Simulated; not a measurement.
# Y_Hf in HfO2 (P2_1/c), charge 0

Aim: the structure, spin and electronic states of Y_Hf in HfO2 (P2_1/c) with charge 0. The model is a cell of 96 host atoms with 1 Hf taken out and 1 Y put in.

Main program and level: unnamed code; plane-wave PAW DFT, r2SCAN; relaxation and single points of a defect supercell.

**1. The structure**

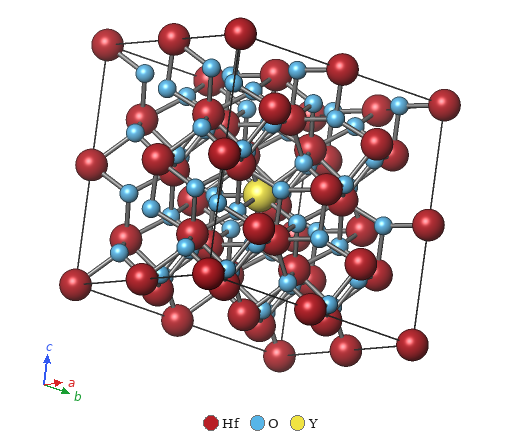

The cell as given, from a free direction (hafnium red, oxygen blue, yttrium yellow). Bonds to atoms that aren't drawn are left out. Some periodic images of atoms are drawn too.

The cell holds 96 atoms: 31 Hf, 64 O and 1 Y. Cell: a = 10.229 Å, b = 10.363 Å, c = 10.593 Å, α = 90.0°, β = 99.5°, γ = 90.0°. It derives from HfO2 (space group P2_1/c). Nearest the centre at fractional (0.638, 0.521, 0.604): Y88 at 0.00 Å, O93 at 2.04 Å, O22 at 2.05 Å, O68 at 2.14 Å, O84 at 2.14 Å, O91 at 2.16 Å, O53 at 2.24 Å, O90 at 2.25 Å.

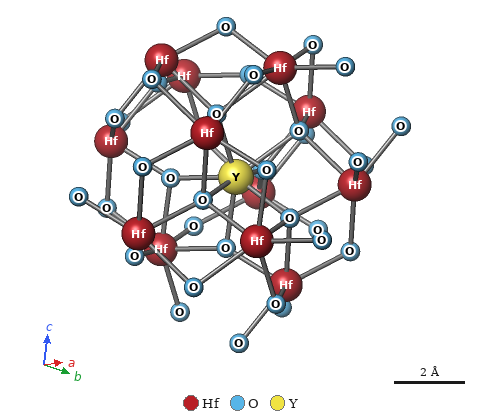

The atoms within 5 Å of the centre.

The host's dielectric constants go in as inputs: principal values (4.68, 5.06, 5.10) for the electrons alone, principal values (15.30, 19.46, 21.76) with the ions, computed on the host (DFPT, PBEsol, on the r2SCAN cell), and a cell off the functional's own equilibrium shifts the ionic part.

The cell's shortest repeat is 10.2 Å.

The total moment is held at 1 μB.

**2. Relaxation, r2SCAN**

Each atom starts 0.05 Å or so off its site in a random direction. Forces are taken at one point at (¼, ¼, ¼). The electron count is odd, so at least one spin is unpaired; this run locks the moment at 1 μB.

q0_M1.relax/input.yaml reads:

```yaml
crystal:
  lattice:
    - [10.22945049, 0.0, 0.00878192]
    - [0.0, 10.36262867, 0.0]
    - [-1.7504376, 0.0, 10.44767514]
  atoms:
    - { symbol: Hf, position: [0.13808867, 0.22908642, 0.35413071] }
    - { symbol: Hf, position: [0.36191133, 0.47908642, 0.39586929] }
    - { symbol: Hf, position: [0.36191133, 0.27091358, 0.14586929] }
    - { symbol: Hf, position: [0.13808867, 0.02091358, 0.10413071] }
    - { symbol: O, position: [0.22399849, 0.37118579, 0.48921096] }
    - { symbol: O, position: [0.27600151, 0.12118579, 0.26078904] }
    - { symbol: O, position: [0.27600151, 0.12881421, 0.01078904] }
    - { symbol: O, position: [0.22399849, 0.37881421, 0.23921096] }
    - { symbol: O, position: [0.03497133, 0.16673768, 0.17213161] }
    - { symbol: O, position: [0.46502867, 0.41673768, 0.07786839] }
    - { symbol: O, position: [0.46502867, 0.33326232, 0.32786839] }
    - { symbol: O, position: [0.03497133, 0.08326232, 0.42213161] }
    - { symbol: Hf, position: [0.13808867, 0.22908642, 0.85413071] }
    - { symbol: Hf, position: [0.36191133, 0.47908642, 0.89586929] }
    - { symbol: Hf, position: [0.36191133, 0.27091358, 0.64586929] }
    - { symbol: Hf, position: [0.13808867, 0.02091358, 0.60413071] }
    - { symbol: O, position: [0.22399849, 0.37118579, 0.98921096] }
    - { symbol: O, position: [0.27600151, 0.12118579, 0.76078904] }
    - { symbol: O, position: [0.27600151, 0.12881421, 0.51078904] }
    - { symbol: O, position: [0.22399849, 0.37881421, 0.73921096] }
    - { symbol: O, position: [0.03497133, 0.16673768, 0.67213161] }
    - { symbol: O, position: [0.46502867, 0.41673768, 0.57786839] }
    - { symbol: O, position: [0.46502867, 0.33326232, 0.82786839] }
    - { symbol: O, position: [0.03497133, 0.08326232, 0.92213161] }
    - { symbol: Hf, position: [0.13808867, 0.72908642, 0.35413071] }
    - { symbol: Hf, position: [0.36191133, 0.97908642, 0.39586929] }
    - { symbol: Hf, position: [0.36191133, 0.77091358, 0.14586929] }
    - { symbol: Hf, position: [0.13808867, 0.52091358, 0.10413071] }
    - { symbol: O, position: [0.22399849, 0.87118579, 0.48921096] }
    - { symbol: O, position: [0.27600151, 0.62118579, 0.26078904] }
    - { symbol: O, position: [0.27600151, 0.62881421, 0.01078904] }
    - { symbol: O, position: [0.22399849, 0.87881421, 0.23921096] }
    - { symbol: O, position: [0.03497133, 0.66673768, 0.17213161] }
    - { symbol: O, position: [0.46502867, 0.91673768, 0.07786839] }
    - { symbol: O, position: [0.46502867, 0.83326232, 0.32786839] }
    - { symbol: O, position: [0.03497133, 0.58326232, 0.42213161] }
    - { symbol: Hf, position: [0.13808867, 0.72908642, 0.85413071] }
    - { symbol: Hf, position: [0.36191133, 0.97908642, 0.89586929] }
    - { symbol: Hf, position: [0.36191133, 0.77091358, 0.64586929] }
    - { symbol: Hf, position: [0.13808867, 0.52091358, 0.60413071] }
    - { symbol: O, position: [0.22399849, 0.87118579, 0.98921096] }
    - { symbol: O, position: [0.27600151, 0.62118579, 0.76078904] }
    - { symbol: O, position: [0.27600151, 0.62881421, 0.51078904] }
    - { symbol: O, position: [0.22399849, 0.87881421, 0.73921096] }
    - { symbol: O, position: [0.03497133, 0.66673768, 0.67213161] }
    - { symbol: O, position: [0.46502867, 0.91673768, 0.57786839] }
[... 2 lines left out ...]
    - { symbol: Hf, position: [0.63808867, 0.22908642, 0.35413071] }
    - { symbol: Hf, position: [0.86191133, 0.47908642, 0.39586929] }
    - { symbol: Hf, position: [0.86191133, 0.27091358, 0.14586929] }
    - { symbol: Hf, position: [0.63808867, 0.02091358, 0.10413071] }
[... 8 lines left out ...]
    - { symbol: Hf, position: [0.63808867, 0.22908642, 0.85413071] }
    - { symbol: Hf, position: [0.86191133, 0.47908642, 0.89586929] }
    - { symbol: Hf, position: [0.86191133, 0.27091358, 0.64586929] }
    - { symbol: Hf, position: [0.63808867, 0.02091358, 0.60413071] }
[... 8 lines left out ...]
    - { symbol: Hf, position: [0.63808867, 0.72908642, 0.35413071] }
    - { symbol: Hf, position: [0.86191133, 0.97908642, 0.39586929] }
    - { symbol: Hf, position: [0.86191133, 0.77091358, 0.14586929] }
    - { symbol: Hf, position: [0.63808867, 0.52091358, 0.10413071] }
[... 8 lines left out ...]
    - { symbol: Hf, position: [0.63808867, 0.72908642, 0.85413071] }
    - { symbol: Hf, position: [0.86191133, 0.97908642, 0.89586929] }
    - { symbol: Hf, position: [0.86191133, 0.77091358, 0.64586929] }
    - { symbol: "Y", position: [0.63808867, 0.52091358, 0.60413071] }
    - { symbol: O, position: [0.72399849, 0.87118579, 0.98921096] }
    - { symbol: O, position: [0.77600151, 0.62118579, 0.76078904] }
    - { symbol: O, position: [0.77600151, 0.62881421, 0.51078904] }
    - { symbol: O, position: [0.72399849, 0.87881421, 0.73921096] }
    - { symbol: O, position: [0.53497133, 0.66673768, 0.67213161] }
    - { symbol: O, position: [0.96502867, 0.91673768, 0.57786839] }
    - { symbol: O, position: [0.96502867, 0.83326232, 0.82786839] }
    - { symbol: O, position: [0.53497133, 0.58326232, 0.92213161] }
  host:
    repeats: [2, 2, 2]
    atoms:
      - { symbol: Hf, position: [0.27617734, 0.45817284, 0.70826142] }
      - { symbol: Hf, position: [0.72382266, 0.95817284, 0.79173858] }
      # ... 10 more atoms of the perfect host
basis:
  ecutwfc: 500
  xc_grid: 2
hamiltonian:
  xc: r2scan
  pseudopotentials: { kind: paw, paw: { folder: soft_1 } }
kpoints:
  mp_grid: { grid: [1, 1, 1], shift: [0.25, 0.25, 0.25] }
magnetization:
  spin_polarized: true
  initial_magnetization: 1
  spin_locking: { lock_magnetization: hard }
scf:
  occupations: { method: fixed }
  max_iter: 80
output:
  forces: true
  charged_corrections:
    epsilon: [[5.04, 0.0, 0.14], [0.0, 5.06, 0.0], [0.14, 0.0, 4.74]]
    static_epsilon: [[21.35, 0.0, 1.58], [0.0, 19.46, 0.0], [1.58, 0.0, 15.71]]
    defect_position: [0.638089, 0.520914, 0.604131]
relax:
  f_tol: 0.02
  max_steps: 80
  random_displacement: { amplitude: 0.05, seed: 9811 }
checkpoint:
  write: "../q0_M1.relax.run"
  compress: false
  write_wavefunctions: true
  write_every: 100000
```

On the command line:

```bash
$ dft run input.yaml --threads 32 --pin off --max-ram 56524MiB --backend cuda --events-out ev --progress --plain --runs-dir out --max-vram 78GiB
```

Numbers of over 12 decimals in the logs are rounded to 6 here.

What it wrote:

```text
[... repeated set-up lines and file paths are left out, and long positions are rounded to six places ...]
Warning: This run holds its total moment fixed (magnetization.spin_locking.lock_magnetization: hard) and mixes its density by anderson or broyden (scf.mixing.algorithm, typed or taken by auto). [...]
Engine: dft, aarch64-unknown-linux-gnu
Pseudopotentials: kind: paw
Pseudopotential: Hf, paw, valence charge 26, recommended cutoff 500 eV (meta_gga), soft_1/Hf.paw
Pseudopotential: O, paw, valence charge 6, recommended cutoff 500 eV (meta_gga), soft_1/O.paw
Pseudopotential: Y, paw, valence charge 11, recommended cutoff 500 eV (meta_gga), soft_1/Y.paw
Functional definition: r2SCAN
  parameter k0 = 0.174
  parameter k1 = 0.065
  parameter a1 = 4.9479
  exchange = r2scan_x(k0 = k0, k1 = k1, a1 = a1)
  correlation = r2scan_c
[...]
Crystal: 96 atoms, lattice volume = 1107.655 Å³
Basis set: ecut = 500 eV, 28081 PW (Γ), exchange–correlation on 150×160×160 points (8 copies of the dense FFT grid, shifted against one another)
Bands: 722, of which v1, the nominal top of the filled ones, is band 601 counted from 1 (600 counted from 0)
Symmetry: 1 space group operations
k-points: 1
Non-local potential: Hf, projectors of the file, l = 0: 3, l = 1: 2, l = 2: 2, l = 3: 3
Non-local potential: O, projectors of the file, l = 0: 2, l = 1: 2, l = 2: 1
Non-local potential: Y, projectors of the file, l = 0: 3, l = 1: 2, l = 2: 2, l = 3: 1
PAW form: soft (Blöchl's): semilocal exchange-correlation on the pseudo side does not see the compensation charge
PAW frozen core: Hf, regenerated for the run's functional (the file was generated under x = pbe(κ = 0.804, μ = 0.219515), c = pbe(β = 0.066725))
PAW frozen core: O, regenerated for the run's functional (the file was generated under x = pbe(κ = 0.804, μ = 0.219515), c = pbe(β = 0.066725))
PAW frozen core: Y, regenerated for the run's functional (the file was generated under x = pbe(κ = 0.804, μ = 0.219515), c = pbe(β = 0.066725))
PAW one-centre angular grid: Hf, 974 points (default); XC on 224 Gauss nodes
PAW one-centre angular grid: O, 302 points (default); XC on 160 Gauss nodes
PAW one-centre angular grid: Y, 590 points (default); XC on 160 Gauss nodes
Initial density: superposition of atomic densities (chi_scale 0.1, normalization cell, long waves kept (reshape's long-wave potential 0.17 eV rms))
Starting moments: Σ|m| = 1 μB on 96 of 96 sites
Initial wavefunctions: pseudopotential atomic-orbital guess
[...]
Functional: x = r2scan, c = r2scan; τ floored in thin density (d = 2e-4 eV/Å³)
SCF iter   1: F=—  HF=-528199.419119 eV  |F-HF|=—  |Δ(HF+E_count)|=         —  Δρ=4.55e-2 (↑4.41e-2 ↓4.55e-2)  dr2=7.03e1  dr2_τ=1.32e0  dr2_m=8.25e-2  M=1.000 μB ∫|m|=1.101 μB  β_m=1.20  ethr=3.10e-3  ⟨swp⟩=4.0  Hψ=3918  notcnv=0  defer=226
preconditioner: auto → Resta (q_TF=auto, 2.765 Å⁻¹)  ε∞=4.5  [insulator: Δε(μ)=0.091 eV  Ē_g=20.031 eV  n_scr=410 (ndim 8)  ℏωp=37.6 eV  f_vac=0.007  ε∞_Penn≈4.5]
spin=Collinear: Resta preconditioning applied to the charge; magnetization (m = ρ↑ − ρ↓) channel mixes plain (no charge-response kernel on spin).
SCF iter   2: F=—  HF=-528192.048512 eV  |F-HF|=—  |Δ(HF+E_count)|=    7.37e0  Δρ=3.10e-2 (↑3.10e-2 ↓3.09e-2)  dr2=3.46e1  dr2_τ=4.49e-1  dr2_m=1.18e-2  M=1.000 μB ∫|m|=1.246 μB  β_m=1.20  ethr=3.10e-3  ⟨swp⟩=2.0  Hψ=2430  notcnv=0  defer=230  κ⁻¹=1.0e0(r=1)
[...]
SCF 1 converged in 16 iterations: F = -528188.997035 eV  dr2 = 3.22e-6
[...]
SCF 2 converged in 10 iterations: F = -528191.496939 eV  dr2 = 7.75e-5
[...]
SCF 3 converged in 9 iterations: F = -528192.102863 eV  dr2 = 3.76e-5
[...]
SCF 4 converged in 11 iterations: F = -528192.112333 eV  dr2 = 3.04e-7
[...]
SCF 5 converged in 8 iterations: F = -528192.123040 eV  dr2 = 1.53e-6
[...]
SCF 6 converged in 8 iterations: F = -528192.123412 eV  dr2 = 4.15e-8
[...]
SCF 7 converged in 2 iterations: F = -528192.123412 eV  dr2 = 2.49e-8
[...]
- { symbol: Hf, position: [0.359772, 0.770667, 0.647361] }
    - { symbol: Hf, position: [0.137733, 0.519670, 0.604152] }
    - { symbol: O, position: [0.224122, 0.870350, 0.990858] }
    - { symbol: O, position: [0.275963, 0.620669, 0.761265] }
    - { symbol: O, position: [0.275418, 0.628569, 0.510764] }
    - { symbol: O, position: [0.222755, 0.878841, 0.740623] }
    - { symbol: O, position: [0.035839, 0.666968, 0.671971] }
    - { symbol: O, position: [0.463881, 0.917642, 0.578808] }
    - { symbol: O, position: [0.464119, 0.835097, 0.831338] }
    - { symbol: O, position: [0.036361, 0.582476, 0.922591] }
    - { symbol: Hf, position: [0.640076, 0.228015, 0.354099] }
    - { symbol: Hf, position: [0.862014, 0.479156, 0.395633] }
    - { symbol: Hf, position: [0.861776, 0.271000, 0.145728] }
    - { symbol: Hf, position: [0.639161, 0.020319, 0.103883] }
    - { symbol: O, position: [0.730716, 0.363931, 0.486061] }
    - { symbol: O, position: [0.775905, 0.120193, 0.260451] }
    - { symbol: O, position: [0.775990, 0.129017, 0.010273] }
    - { symbol: O, position: [0.723220, 0.378123, 0.238383] }
    - { symbol: O, position: [0.534445, 0.165682, 0.171688] }
    - { symbol: O, position: [0.965319, 0.416378, 0.078172] }
    - { symbol: O, position: [0.964121, 0.332114, 0.327125] }
    - { symbol: O, position: [0.533367, 0.084401, 0.422646] }
    - { symbol: Hf, position: [0.640253, 0.229207, 0.854344] }
    - { symbol: Hf, position: [0.862850, 0.478361, 0.895766] }
    - { symbol: Hf, position: [0.863863, 0.269121, 0.646290] }
    - { symbol: Hf, position: [0.639452, 0.019571, 0.604847] }
    - { symbol: O, position: [0.723827, 0.371447, 0.990772] }
    - { symbol: O, position: [0.776732, 0.118187, 0.760588] }
    - { symbol: O, position: [0.776176, 0.125379, 0.511324] }
    - { symbol: O, position: [0.731773, 0.369949, 0.746730] }
    - { symbol: O, position: [0.534564, 0.165717, 0.672563] }
    - { symbol: O, position: [0.964273, 0.418280, 0.579584] }
    - { symbol: O, position: [0.969993, 0.334045, 0.828454] }
    - { symbol: O, position: [0.533924, 0.083484, 0.922770] }
    - { symbol: Hf, position: [0.639618, 0.728426, 0.353473] }
    - { symbol: Hf, position: [0.861193, 0.977704, 0.396418] }
    - { symbol: Hf, position: [0.861595, 0.770018, 0.145452] }
    - { symbol: Hf, position: [0.639568, 0.520060, 0.103690] }
    - { symbol: O, position: [0.721500, 0.871804, 0.489510] }
    - { symbol: O, position: [0.775192, 0.619762, 0.257951] }
    - { symbol: O, position: [0.775538, 0.628562, 0.010940] }
    - { symbol: O, position: [0.723736, 0.878291, 0.239063] }
    - { symbol: O, position: [0.534758, 0.668098, 0.168722] }
    - { symbol: O, position: [0.964892, 0.916531, 0.078543] }
    - { symbol: O, position: [0.964021, 0.831753, 0.328174] }
    - { symbol: O, position: [0.527814, 0.586404, 0.412051] }
    - { symbol: Hf, position: [0.638762, 0.730012, 0.853820] }
    - { symbol: Hf, position: [0.862833, 0.978017, 0.895668] }
    - { symbol: Hf, position: [0.861237, 0.768470, 0.645353] }
    - { symbol: Y, position: [0.639419, 0.516348, 0.604978] }
    - { symbol: O, position: [0.724175, 0.871736, 0.989510] }
    - { symbol: O, position: [0.781531, 0.624562, 0.766089] }
    - { symbol: O, position: [0.781709, 0.633470, 0.503508] }
    - { symbol: O, position: [0.723976, 0.878088, 0.739576] }
    - { symbol: O, position: [0.532053, 0.675395, 0.675249] }
    - { symbol: O, position: [0.964232, 0.915565, 0.577866] }
    - { symbol: O, position: [0.966302, 0.833775, 0.828039] }
    - { symbol: O, position: [0.534482, 0.582796, 0.920660] }
```

The job ended after 14 s (1 × NVIDIA GB200 with 32 threads of Arm Neoverse V2, shared host; peak memory 4.2 GiB).

The steps of the relaxation:

```csv
step,energy less that of the first step (eV),largest force component (eV/Å)
1,0.0000,3.3701
2,-2.4999,1.0927
3,-3.1058,0.2041
4,-3.1153,0.2265
5,-3.1260,0.0272
6,-3.1264,0.0102
```

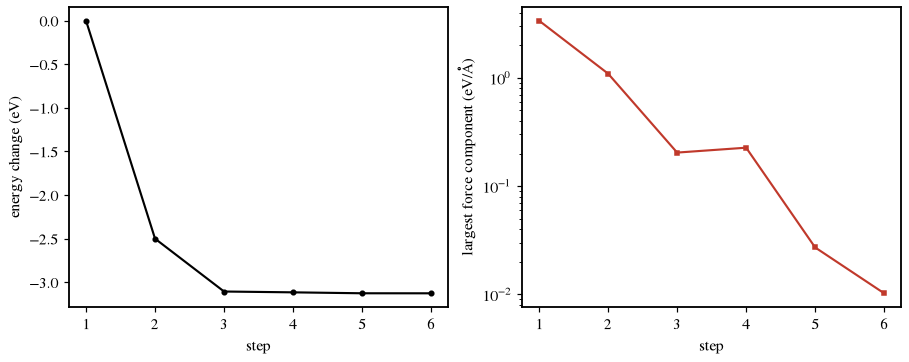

Energy and largest force along the relaxation.

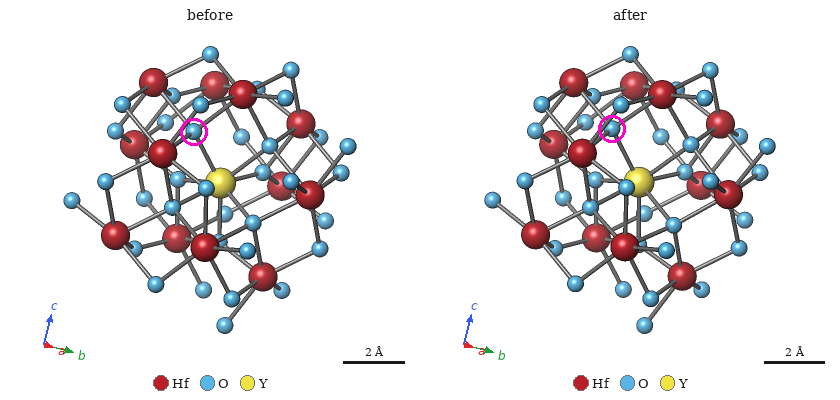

Before and after: the atoms that start within 5 Å of the centre. O68, which moves most, is ringed if it is among them.

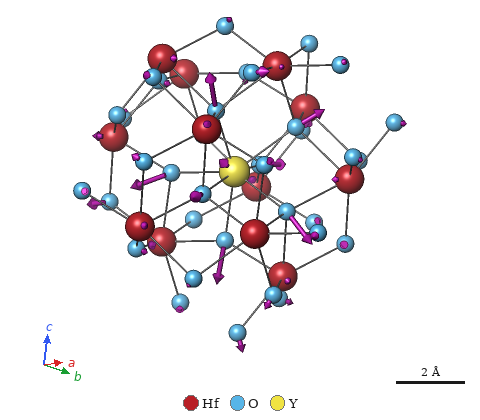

Displacements in the relaxation from the typed sites near the centre, exaggerated, the mean shift taken out; the longest in the cell stands for 0.13 Å.

The atoms that moved most (Å, from the sites as typed, ahead of the random displacement, the mean shift of all atoms taken out):

```csv
atom,dx,dy,dz,length
O68,0.068,-0.087,0.078,0.135
O22,-0.108,-0.048,-0.051,0.128
O84,-0.054,0.038,-0.106,0.125
O91,0.073,0.053,-0.077,0.119
O53,0.076,-0.070,-0.034,0.109
O93,-0.034,0.095,0.032,0.106
O90,0.049,0.040,0.054,0.083
O5,-0.076,-0.015,-0.008,0.077
```

The largest force component ends at 0.0102 eV/Å, within the tolerance of 0.02 eV/Å. The energy fell by 3.13 eV, counted from the randomly displaced start.

Neighbours of Y88 at the end:

```csv
atom,distance (Å)
O22,2.167
O93,2.178
O68,2.232
O84,2.289
O91,2.294
O53,2.311
O90,2.338
Hf2,3.352
```

(Part 1 of 2 ends here.)

[Logs are printed without paths, hosts, clocks, repeated set-up lines and the standing remarks that a program may print on its own settings, such as how far it seeks lower states.]

[Hosts, paths, dates, database ids (printed as entryN), source tags and the programs' standing remarks are cut or masked in the printed files.]

[A defect's name tells the site on which it was built; relaxed atoms can leave that site.]

[For some hosts the program warned that the k-mesh of the response run may be too coarse for force constants and the static dielectric constant; such warnings are not shown here.]
